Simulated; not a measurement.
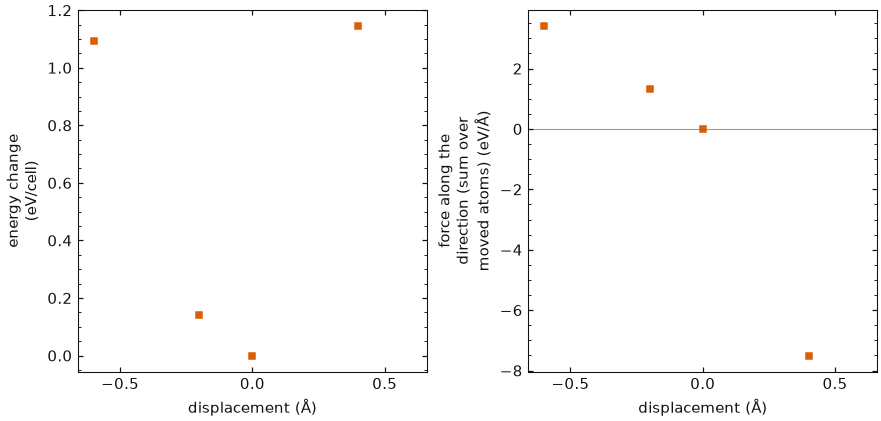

The plot gives the computed energy change and force along the direction (sum over moved atoms) against displacement for ZnO, space group P6_3mc (No. 186).

Structure:
```xyz
4
Lattice="3.2352 0.0000 0.0000 -1.6176 2.8018 0.0000 0.0000 0.0000 5.2114" Properties=species:S:1:pos:R:3 pbc="T T T"
Zn    0.0000    1.8678    0.0064
Zn    1.6176    0.9339    2.6121
O     0.0000    1.8678    1.9848
O     1.6176    0.9339    4.5905
```

How it was computed, with an electronic-structure code: one atom of a crystal moved along a line, all else fixed, by plane-wave density functional theory with PAW datasets, free energies less that of the undisturbed cell; scalar-relativistic. Level: r2SCAN, no spin polarisation.

wave cutoff 500 eV; k mesh 12×12×6; occupations Gaussian; smearing width 0.05 eV; k shift (0, 0, 0) (mesh steps); start relaxed; moved atom 3; direction (0.7071, −0.7071, 0) (Cartesian unit vector).

The point at displacement 0.6 Å is left out of the plot. What does the calculation give there?

```
displacement (Å)  energy change (eV/cell)  force along the direction (sum over moved atoms) (eV/Å)
             0.6                     3.56                                                    -17.9
```

Cost: 5 of the runs behind this (r2SCAN single point; inputs of 4 atoms) took 20 s to 4 min of wall time each (median 3.5 min), on 1 to 2 threads of Arm Neoverse N1 or Intel Xeon at 2.5 GHz (Skylake/Cascade Lake). The hosts were shared with other jobs. The program was a development build.
